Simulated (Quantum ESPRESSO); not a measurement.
**Monolayer T-MoS2: surface electronic structure**

Wanted: the bands by layer, the work function or ionisation potential, and valence spectra of monolayer T-MoS2.

Calculated with Quantum ESPRESSO 7.5; DFT, PBE, plane waves, ultrasoft GBRV pseudopotentials, scalar-relativistic.

The database entry behind the starting cell has ideal inner coordinates that were not refined, so it need not match the best structure at ambient conditions.

### 1. Starting point

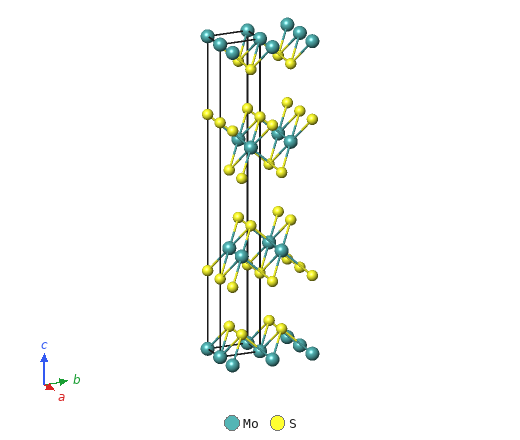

The cell as given, slightly off an axis (molybdenum teal, sulfur yellow). 2×2×1 cells are drawn. This picture shows the conventional cell, with its axes. Bonds to atoms that aren't drawn are left out. Some periodic images of atoms are drawn too.

### 2. The crystal that the slab is cut from

The crystal itself, as given and without relaxation, is the reference for what the surface changes.

Input file scf.in:

```
&control
  calculation = 'scf'
  prefix = 'pes'
  outdir = './tmp'
  pseudo_dir = './pp'
  tprnfor = .true.
  tstress = .true.
/
&system
  ibrav = 0
  nat = 3
  ntyp = 2
  ecutwfc = 40.0
  ecutrho = 200.0
  occupations = 'smearing'
  nbnd = 17
  smearing = 'fd'
  degauss = 0.00147
/
&electrons
  conv_thr = 3e-09
  mixing_beta = 0.5
  electron_maxstep = 120
/
ATOMIC_SPECIES
Mo 95.9500 mo_pbe_v1.uspp.F.UPF
S 32.0600 s_pbe_v1.4.uspp.F.UPF
CELL_PARAMETERS angstrom
 1.585500000 0.915388852 6.114996667
 -1.585500000 0.915388852 6.114996667
 0.000000000 -1.830777704 6.114996667
ATOMIC_POSITIONS crystal
Mo 0.000000000 0.000000000 0.000000000
S 0.250000000 0.250000000 0.250000000
S 0.750000000 0.750000000 0.750000000
K_POINTS automatic
8 8 8 0 0 0
```

The run is started by

```
$ OMP_NUM_THREADS=1 mpirun -n 8 pw.x -nk 8 -in scf.in > scf.out
```

Log:

```text
Program PWSCF v.7.5 starts

     This program is part of the open-source Quantum ESPRESSO suite
     for quantum simulation of materials; please cite
         "P. Giannozzi et al., J. Phys.:Condens. Matter 21 395502 (2009);
         "P. Giannozzi et al., J. Phys.:Condens. Matter 29 465901 (2017);
         "P. Giannozzi et al., J. Chem. Phys. 152 154105 (2020);
          URL
     in publications or presentations arising from this work. More details at

     Parallel version (MPI & OpenMP), running on       8 processor cores
     Number of MPI processes:                 8
     Threads/MPI process:                     1

     MPI processes distributed on     1 nodes
     152293 MiB available memory on the printing compute node when the environment starts

     Current dimensions of program PWSCF are:
     Max number of different atomic species (ntypx) = 10
     Max number of k-points (npk) =  40000
     Max angular momentum in pseudopotentials (lmaxx) =  4
     Message from routine setup:
     using ibrav=0 with symmetry is DISCOURAGED, use correct ibrav instead

     K-points division:     npool     =       8
     Subspace diagonalization in iterative solution of the eigenvalue problem:
     a serial algorithm will be used

     G-vector sticks info
     --------------------
     sticks:   dense  smooth     PW     G-vecs:    dense   smooth      PW
     Sum        1117     895    305                17219    12257    2427

     Using Slab Decomposition

     bravais-lattice index     =            0
     lattice parameter (alat)  =      12.0625  a.u.
     unit-cell volume          =     359.3486 (a.u.)^3
     number of atoms/cell      =            3
     number of atomic types    =            2
     number of electrons       =        26.00
     number of Kohn-Sham states=           17
     kinetic-energy cutoff     =      40.0000  Ry
     charge density cutoff     =     200.0000  Ry
     scf convergence threshold =      3.0E-09
     mixing beta               =       0.5000
     number of iterations used =            8  plain     mixing
     Exchange-correlation=  SLA  PW   PBX  PBC
                           (   1   4   3   4   0   0   0)

     celldm(1)=  12.062454  celldm(2)=   0.000000  celldm(3)=   0.000000
     celldm(4)=   0.000000  celldm(5)=   0.000000  celldm(6)=   0.000000

     crystal axes: (cart. coord. in units of alat)
               a(1) = (   0.248387   0.143406   0.957987 )
               a(2) = (  -0.248387   0.143406   0.957987 )
               a(3) = (   0.000000  -0.286813   0.957987 )

     reciprocal axes: (cart. coord. in units 2 pi/alat)
               b(1) = (  2.012985  1.162197  0.347952 )
               b(2) = ( -2.012985  1.162197  0.347952 )
               b(3) = (  0.000000 -2.324395  0.347952 )

     PseudoPot. # 1 for Mo read from file:
     ./pp/mo_pbe_v1.uspp.F.UPF
     Pseudo is Ultrasoft + core correction, Zval = 14.0
     Generated by new atomic code, or converted to UPF format
     Using radial grid of  889 points,  6 beta functions with:
                l(1) =   0
                l(2) =   0
                l(3) =   1
                l(4) =   1
                l(5) =   2
                l(6) =   2
     Q(r) pseudized with  6 coefficients,  rinner =    1.000   1.000   1.000
                                                       1.000   1.000

     PseudoPot. # 2 for S  read from file:
     ./pp/s_pbe_v1.4.uspp.F.UPF
     Pseudo is Ultrasoft + core correction, Zval =  6.0
     Generated by new atomic code, or converted to UPF format
     Using radial grid of  907 points,  6 beta functions with:
                l(1) =   0
                l(2) =   0
                l(3) =   1
                l(4) =   1
                l(5) =   2
                l(6) =   2
     Q(r) pseudized with  8 coefficients,  rinner =    1.300   1.300   1.300
                                                       1.300   1.300

     atomic species   valence    mass     pseudopotential
     Mo               14.00    95.95000     Mo( 1.00)
     S                 6.00    32.06000     S ( 1.00)

     12 Sym. Ops., with inversion, found

   Cartesian axes

     site n.     atom                  positions (alat units)
         1        Mo     tau(   1) = (   0.0000000   0.0000000   0.0000000  )
         2        S      tau(   2) = (   0.0000000   0.0000000   0.7184899  )
         3        S      tau(   3) = (   0.0000000  -0.0000000   2.1554698  )

     number of k points=    65  Fermi-Dirac smearing, width (Ry)=  0.0015
                       cart. coord. in units 2pi/alat
        k(    1) = (   0.0000000   0.0000000   0.0000000), wk =   0.0039062
        k(    2) = (   0.0000000  -0.2905494   0.0434940), wk =   0.0234375
        k(    3) = (   0.0000000  -0.5810987   0.0869880), wk =   0.0234375
        k(    4) = (   0.0000000  -0.8716481   0.1304820), wk =   0.0234375
        k(    5) = (   0.0000000   1.1621975  -0.1739760), wk =   0.0117188
        k(    6) = (  -0.2516231  -0.1452747   0.0869880), wk =   0.0234375
        k(    7) = (  -0.2516231  -0.4358241   0.1304820), wk =   0.0468750
        k(    8) = (  -0.2516231  -0.7263734   0.1739760), wk =   0.0468750
        k(    9) = (  -0.2516231   1.3074722  -0.1304820), wk =   0.0468750
        k(   10) = (  -0.2516231   1.0169228  -0.0869880), wk =   0.0468750
        k(   11) = (  -0.2516231   0.7263734  -0.0434940), wk =   0.0468750
        k(   12) = (  -0.2516231   0.4358241   0.0000000), wk =   0.0234375
        k(   13) = (  -0.5032463  -0.2905494   0.1739760), wk =   0.0234375
        k(   14) = (  -0.5032463  -0.5810987   0.2174700), wk =   0.0468750
        k(   15) = (  -0.5032463   1.4527468  -0.0869880), wk =   0.0468750
        k(   16) = (  -0.5032463   1.1621975  -0.0434940), wk =   0.0468750
[...]
k(   58) = (   1.5097388   0.2905494  -0.1739760), wk =   0.0234375
        k(   59) = (   1.2581157   0.7263734  -0.1739760), wk =   0.0234375
        k(   60) = (   0.0000000   0.0000000   0.3914460), wk =   0.0078125
        k(   61) = (   0.0000000   2.0338456   0.0869880), wk =   0.0234375
        k(   62) = (   0.0000000   1.7432962   0.1304820), wk =   0.0234375
        k(   63) = (   1.7613619   1.0169228  -0.2174700), wk =   0.0234375
        k(   64) = (   1.7613619   0.7263734  -0.1739760), wk =   0.0234375
        k(   65) = (   0.0000000   0.0000000  -0.5219280), wk =   0.0039062

     Dense  grid:    17219 G-vectors     FFT dimensions: (  60,  60,  60)

     Smooth grid:    12257 G-vectors     FFT dimensions: (  50,  50,  50)

     Estimated max dynamical RAM per process >      36.71 MB

[...]
k =-0.2516-0.4358 0.1305 (  1530 PWs)   bands (ev):

   -50.4951 -24.6513 -24.5462 -24.5392  -3.1643  -2.1800   5.1660   6.0752
     7.0641   8.1313   8.3692   9.5528  10.3248  11.6703  12.0274  13.9613
    14.5254

          k =-0.2516-0.7264 0.1740 (  1530 PWs)   bands (ev):

   -50.4809 -24.7758 -24.5889 -24.5143  -2.4714  -1.9597   5.3481   5.7918
     6.5681   7.1681   8.1624   8.7810  10.3326  11.8910  12.7396  13.6149
    15.2822

          k =-0.2516 1.3075-0.1305 (  1538 PWs)   bands (ev):

[...]
15.4142

          k =-0.2516 1.0169-0.0870 (  1542 PWs)   bands (ev):

[...]
15.6755

          k =-0.2516 0.7264-0.0435 (  1535 PWs)   bands (ev):

[...]
15.5789

          k =-0.2516 0.4358 0.0000 (  1530 PWs)   bands (ev):

[...]
14.5804

          k =-0.5032-0.2905 0.1740 (  1531 PWs)   bands (ev):

[...]
14.5750

          k =-0.5032-0.5811 0.2175 (  1530 PWs)   bands (ev):

[...]
15.5388

          k =-0.5032 1.4527-0.0870 (  1543 PWs)   bands (ev):

[...]
15.5910

          k =-0.5032 1.1622-0.0435 (  1553 PWs)   bands (ev):

[...]
15.2771

          k =-0.5032 0.8716 0.0000 (  1544 PWs)   bands (ev):

[...]
k =-0.7549-0.4358 0.2610 (  1537 PWs)   bands (ev):

[...]
k =-0.7549 1.5980-0.0435 (  1542 PWs)   bands (ev):

[...]
k =-0.7549 1.3075 0.0000 (  1548 PWs)   bands (ev):

[...]
k = 1.0065 0.5811-0.3480 (  1546 PWs)   bands (ev):

[...]
k = 0.0000 0.0000 0.1305 (  1502 PWs)   bands (ev):

[...]
k = 0.0000-0.2905 0.1740 (  1521 PWs)   bands (ev):

[...]
k = 0.0000-0.5811 0.2175 (  1527 PWs)   bands (ev):

[...]
k = 0.0000 1.4527-0.0870 (  1526 PWs)   bands (ev):

[...]
k = 0.0000 1.1622-0.0435 (  1527 PWs)   bands (ev):

[...]
k = 0.0000 0.8716 0.0000 (  1524 PWs)   bands (ev):

[...]
k = 0.0000 0.5811 0.0435 (  1530 PWs)   bands (ev):

[...]
k =-0.2516-0.1453 0.2175 (  1520 PWs)   bands (ev):

[...]
k =-0.2516-0.4358 0.2610 (  1527 PWs)   bands (ev):

[...]
k =-0.2516 1.5980-0.0435 (  1530 PWs)   bands (ev):

[...]
k =-0.2516 1.3075 0.0000 (  1541 PWs)   bands (ev):

[...]
k =-0.2516 1.0169 0.0435 (  1541 PWs)   bands (ev):

[...]
k =-0.2516 0.7264 0.0870 (  1534 PWs)   bands (ev):

[...]
k =-0.5032-0.2905 0.3045 (  1524 PWs)   bands (ev):

[...]
k =-0.5032 1.7433 0.0000 (  1535 PWs)   bands (ev):

[...]
k =-0.5032 1.4527 0.0435 (  1549 PWs)   bands (ev):

[...]
k =-0.5032 1.1622 0.0870 (  1553 PWs)   bands (ev):

[...]
k =-0.5032 0.8716 0.1305 (  1537 PWs)   bands (ev):

[...]
k = 1.2581 0.7264-0.3045 (  1542 PWs)   bands (ev):

[...]
k = 1.2581 0.4358-0.2610 (  1547 PWs)   bands (ev):

[...]
k = 1.2581 0.1453-0.2175 (  1554 PWs)   bands (ev):

[...]
k = 1.2581-0.1453-0.1740 (  1550 PWs)   bands (ev):

[...]
k = 1.0065 0.5811-0.2175 (  1539 PWs)   bands (ev):

[...]
k = 1.0065 0.2905-0.1740 (  1546 PWs)   bands (ev):

[...]
k = 0.7549 0.4358-0.1305 (  1530 PWs)   bands (ev):

[...]
k = 0.0000 0.0000 0.2610 (  1496 PWs)   bands (ev):

[...]
k = 0.0000-0.2905 0.3045 (  1528 PWs)   bands (ev):

[...]
k = 0.0000 1.7433 0.0000 (  1528 PWs)   bands (ev):

[...]
k = 0.0000 1.4527 0.0435 (  1536 PWs)   bands (ev):

[...]
k = 0.0000 1.1622 0.0870 (  1536 PWs)   bands (ev):

[...]
k =-0.2516-0.1453 0.3480 (  1527 PWs)   bands (ev):

[...]
k =-0.2516 1.8886 0.0435 (  1528 PWs)   bands (ev):

[...]
k =-0.2516 1.5980 0.0870 (  1531 PWs)   bands (ev):

[...]
k =-0.2516 1.3075 0.1305 (  1541 PWs)   bands (ev):

[...]
k = 1.5097 0.8716-0.2610 (  1531 PWs)   bands (ev):

[...]
k = 1.5097 0.5811-0.2175 (  1530 PWs)   bands (ev):

[...]
k = 1.5097 0.2905-0.1740 (  1544 PWs)   bands (ev):

[...]
15.2032

          k = 1.2581 0.7264-0.1740 (  1536 PWs)   bands (ev):

[...]
15.1157

          k = 0.0000 0.0000 0.3914 (  1521 PWs)   bands (ev):

[...]
14.7676

          k = 0.0000 2.0338 0.0870 (  1525 PWs)   bands (ev):

[...]
14.7050

          k = 0.0000 1.7433 0.1305 (  1524 PWs)   bands (ev):

   -50.4910 -24.6989 -24.5446 -24.5350  -2.7840  -2.3499   5.2730   6.4206
     6.7643   7.3457   8.7724   9.1253   9.8918  12.0618  12.4130  13.8736
    14.7554

          k = 1.7614 1.0169-0.2175 (  1523 PWs)   bands (ev):

   -50.5052 -24.5643 -24.5578 -24.5123  -3.4067  -2.5957   5.4945   6.1399
     7.2319   8.2435   8.9816   9.5623  10.5861  11.6038  11.9529  14.1137
    14.6788

          k = 1.7614 0.7264-0.1740 (  1530 PWs)   bands (ev):

   -50.4951 -24.6513 -24.5462 -24.5392  -2.9464  -2.4583   5.5565   6.0559
     7.0925   8.0139   8.0279   9.1997  10.6297  11.4409  12.5257  14.1548
    14.2379

          k = 0.0000 0.0000-0.5219 (  1536 PWs)   bands (ev):

   -50.5110 -24.5759 -24.4988 -24.4988  -3.6511  -2.6818   5.2100   7.0973
     7.0973   7.4004  10.2703  10.2703  10.9275  10.9275  11.2483  14.7845
    14.7845

     the Fermi energy is    11.2929 ev

!    total energy              =    -187.66371704 Ry
     estimated scf accuracy    <          2.1E-09 Ry
     smearing contrib. (-TS)   =      -0.00016084 Ry
     internal energy E=F+TS    =    -187.66355620 Ry

     The total energy is F=E-TS. E is the sum of the following terms:
     one-electron contribution =     -86.56834799 Ry
     hartree contribution      =      54.54595709 Ry
     xc contribution           =     -36.35724238 Ry
     ewald contribution        =    -119.28392291 Ry

     convergence has been achieved in   9 iterations

     Forces acting on atoms (cartesian axes, Ry/au):

     atom    1 type  1   force =     0.00000000   -0.00000000    0.00000000
     atom    2 type  2   force =     0.00000000   -0.00000000   -0.03792779
     atom    3 type  2   force =    -0.00000000    0.00000000    0.03792779

     Total force =     0.053638     Total SCF correction =     0.000109

     Computing stress (Cartesian axis) and pressure

          total   stress  (Ry/bohr**3)                   (kbar)     P=       76.64
   0.00043228   0.00000000   0.00000000           63.59        0.00        0.00
   0.00000000   0.00043228   0.00000000            0.00       63.59        0.00
   0.00000000  -0.00000000   0.00069831            0.00       -0.00      102.72

     XML data file, charge density, pseudopotentials, collected wavefunctions

     Called by init_run:

     Called by electrons:

     Called by c_bands:

     Called by *egterg:

     Called by h_psi:
                                        0.00s GPU  (     326 calls)

     General routines

     Parallel routines

=------------------------------------------------------------------------------=
   JOB DONE.
=------------------------------------------------------------------------------=
```

It took 13 s on 8 MPI ranks of Arm Neoverse V2, shared host; 1.7 min of CPU time.

This step gave:

```
free energy  : -2553.2949 eV
Fermi energy : 11.29 eV
pressure     : 7.664 GPa
```

The run ends at a pressure of 7.66 GPa, with forces up to 0.98 eV/Å.

(Part 1 of 4 ends here.)

[Logs are printed without paths, hosts, clocks, repeated set-up lines and the standing remarks that a program may print on its own settings, such as how far it seeks lower states.]

[Hosts, paths, dates, database ids (printed as entryN), source tags and the programs' standing remarks are cut or masked in the printed files.]

[Maps of the electrostatic potential energy from the unnamed code leave out the sawtooth potential of an applied field or a dipole correction, so their vacuum need not be flat; work functions include it.]
